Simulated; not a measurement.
# CuF3HOP: one molecule under many settings, part 2 of 2

Gaussian basis; the settings change from run to run.

**9. revPBE0/aug-cc-pVDZ**

Options: relativity set to scalar, the search for lower states set to light.

Input file in.yaml:

```yaml
crystal:
  periodic: [false, false, false]
  atoms:
    - {symbol: O, position_ang: [1.274227, -2.383387, 0.251408]}
    - {symbol: Cu, position_ang: [0.469035, -0.812453, 0.099524]}
    - {symbol: P, position_ang: [-0.395592, 1.088311, -0.036765]}
    - {symbol: F, position_ang: [-1.848302, 1.171352, -0.566827]}
    - {symbol: F, position_ang: [0.268964, 2.147690, -0.950833]}
    - {symbol: F, position_ang: [-0.545520, 1.933939, 1.252242]}
    - {symbol: H, position_ang: [0.777199, -3.145453, -0.048749]}
basis:
  gaussian: {orbitals: aug-cc-pVDZ}
hamiltonian: {xc: {name: revPBE0}, pseudopotentials: {relativity: scalar}}
scf: {lower_state_search: light}
```

On the command line:

```console
$ dft run in.yaml --threads 4 --pin off --events-out ev --progress --plain --max-ram 10444MiB
```

Log:

```text
Functional definition: revPBE0
  name "revPBE0"
  cite "Zhang & Yang, Phys. Rev. Lett. 80, 890 (1998) doi:10.1103/PhysRevLett.80.890"
  cite "Adamo & Barone, J. Chem. Phys. 110, 6158 (1999) doi:10.1063/1.478522"
  cite "Perdew, Burke & Ernzerhof, Phys. Rev. Lett. 77, 3865 (1996) doi:10.1103/PhysRevLett.77.3865"
  parameter a = 0.25
  parameter kappa = 1.245
  parameter beta = 0.06672455060314922
  exchange = (1 - a)*pbe_x(kappa = kappa, mu = beta*pi^2/3) + a*exact_x
  correlation = pbe_c(beta = beta)
1817 factors; their error is unknown
mean field evaluation 1: about -64466.5763 eV, gradient 8.7e1 eV
mean field evaluation 2: about -64261.3639 eV, gradient 4.0e2 eV
mean field evaluation 4: about -64476.9508 eV, gradient 3.7e1 eV
mean field evaluation 8: about -64478.2362 eV, gradient 3.0e-1 eV
mean field evaluation 16: about -64478.5315 eV, gradient 1.0e-4 eV
mean field -64478.53151033 eV, -2369.5423278861 hartree, gradient 6.5e-5 eV, S^2 0.000000; 0 other end points of the search recorded, 0 dependent functions left out
reference -64478.53156973 eV, -2369.5423300693 hartree; 40, 40 occupied and 147, 147 virtual orbitals, 1817 factors
Total energy: -64478.53156973 eV, -2369.5423300693 hartree
Relativity: scalar
```

It took 3.5 s on 4 threads of Arm Neoverse V1, shared host; peak memory 0.56 GiB.

**10. B97/aug-cc-pVDZ**

This run has multiplicity 3, the search for lower states set to light.

in.yaml, as its differences from that of step 9:

```diff
@@ -12,3 +12,5 @@
   gaussian: {orbitals: aug-cc-pVDZ}
-hamiltonian: {xc: {name: revPBE0}, pseudopotentials: {relativity: scalar}}
+magnetization: {spin_polarized: true, initial_magnetization: 2}
+hamiltonian: {xc: {name: B97}}
 scf: {lower_state_search: light}
+output: {forces: true}
```

The command is unchanged.

Log:

```text
Functional definition: B97
  name "B97"
  cite "Becke, J. Chem. Phys. 107, 8554 (1997) doi:10.1063/1.475007"
  parameter cx = 0.1943
  parameter cx0 = 0.8094
  parameter cx1 = 0.5073
  parameter cx2 = 0.7481
  parameter css0 = 0.1737
  parameter css1 = 2.3487
  parameter css2 = -2.4868
  parameter cos0 = 0.9454
  parameter cos1 = 0.7471
  parameter cos2 = -4.5961
  exchange = spin_sum(e_x_unif_s*poly(b97_u_x, cx0, cx1, cx2)) + cx*exact_x
  correlation = spin_sum(e_c_pw_same_spin*poly(b97_u_same, css0, css1, css2))
      + integral(e_c_pw_opposite_spin*poly(b97_u_opposite, cos0, cos1, cos2))
1850 factors; integrals over basis functions are off by at most 6.6e-4 eV
mean field evaluation 1: about -64127.9028 eV, gradient 5.3e1 eV
mean field evaluation 2: about -64014.8986 eV, gradient 1.4e2 eV
mean field evaluation 4: about -64137.0283 eV, gradient 1.7e1 eV
mean field evaluation 8: about -64137.8073 eV, gradient 9.0e-1 eV
mean field evaluation 16: about -64137.9099 eV, gradient 6.6e-2 eV
mean field evaluation 32: about -64137.9136 eV, gradient 4.4e-2 eV
mean field evaluation 64: about -64137.9115 eV, gradient 3.6e-4 eV
mean field evaluation 96: about -64137.9018 eV, gradient 1.5e-1 eV
mean field -64137.91390853 eV, -2357.0248618989 hartree, gradient 4.7e-8 eV, S^2 2.004686; 7 other end points of the search recorded, 0 dependent functions left out
the calculation of the forces begins
reference -64137.91398852 eV, -2357.0248648386 hartree; 41, 39 occupied and 146, 148 virtual orbitals, 1850 factors
Total energy: -64137.91398852 eV, -2357.0248648386 hartree
Atom 0 at     1.274227    -2.383387     0.251408 Å, force     0.266002     0.255468     0.343676 eV/Å
Atom 1 at     0.469035    -0.812453     0.099524 Å, force     0.512314    -1.457130    -0.479218 eV/Å
Atom 2 at    -0.395592     1.088311    -0.036765 Å, force     2.735340    -2.764255     0.078916 eV/Å
Atom 3 at    -1.848302     1.171352    -0.566827 Å, force    -3.113122     0.775909    -0.546778 eV/Å
Atom 4 at     0.268964     2.147690    -0.950833 Å, force     1.009875     1.628531    -1.792616 eV/Å
Atom 5 at    -0.545520     1.933939     1.252242 Å, force    -1.271639     1.910334     2.522484 eV/Å
Atom 6 at     0.777199    -3.145453    -0.048749 Å, force    -0.138770    -0.348856    -0.126464 eV/Å
Dipole moment:    -0.091518    -0.302172    -0.037930 e Å
```

It took 2.9 min on 4 threads of Arm Neoverse V1, shared host; peak memory 1.2 GiB.

Largest force 3.890 eV/Å, dipole 1.53 D, ⟨S²⟩ 2.005.

**11. The runs in one table**

| level | charge | multiplicity | geometry | functions | energy (eV) | time |
| --- | --- | --- | --- | --- | --- | --- |
| B3LYP/6-31G | 0 | 1 | relaxed | 80 | -64133.416 | 2.5 s |
| B2PLYP/6-31G | 0 | 1 | scaled | 80 | -64450.808 | 1.8 s |
| B2PLYP/def2-SVPD | 0 | 1 | relaxed | 158 | -64111.351 | 37 s |
| RPBE/x2c-TZVPPall | 0 | 1 | relaxed | 244 | -64570.806 | 3.2 s |
| r2SCAN0/aug-pcseg-2 | 0 | 1 | shaken | 338 | -64144.949 | 17 s |
| BLYP/ANO-RCC-VTZP | 0 | 3 | relaxed | 227 | -64572.383 | 5.3 min |
| HSE06/def2-SVP | 0 | 1 | shaken | 110 | -64107.174 | 3.2 s |
| revPBE0/aug-cc-pVDZ | 0 | 1 | relaxed | 187 | -64478.532 | 3.5 s |
| B97/aug-cc-pVDZ | 0 | 3 | relaxed | 187 | -64137.914 | 2.9 min |

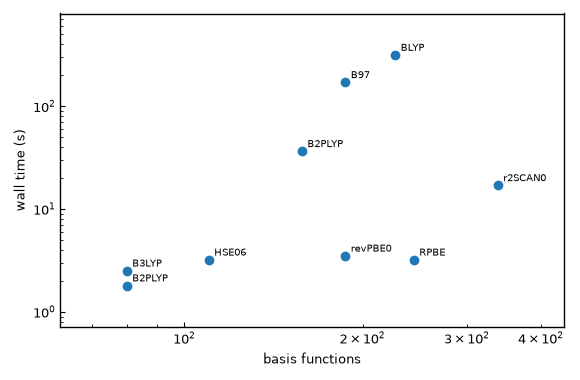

Wall time against the number of basis functions (shared host).

**12. What came out**

This closing draws on all 2 parts.

| quantity | value |
| --- | --- |
| runs | 9 |
| quickest | B2PLYP/6-31G, 1.8 s |
| slowest | BLYP/ANO-RCC-VTZP, 5.3 min |
| spread of total energies, same state and geometry | 459.5 eV |
| dipole, same state and geometry | 2.04 to 3.44 D |

Run time spans a factor of 175, from B2PLYP/6-31G to BLYP/ANO-RCC-VTZP. The jobs differ in tasks and options as well as level. The totals spread over 459 eV; they can't be compared across methods or bases. Some of these runs are scalar-relativistic and others not, which shifts the totals of all-electron atoms past neon by several eV an atom and more; core potentials, where a basis has them, take the core out of the total altogether. At the PBE0-D4/def2-TZVP geometry and in the same state, the sound runs without point charges leave forces up to 8.71 eV/Å (B3LYP/6-31G), against 10.2 eV/Å where the atoms were moved. At that geometry and state the dipole changes by 69 % between the lowest and highest value.
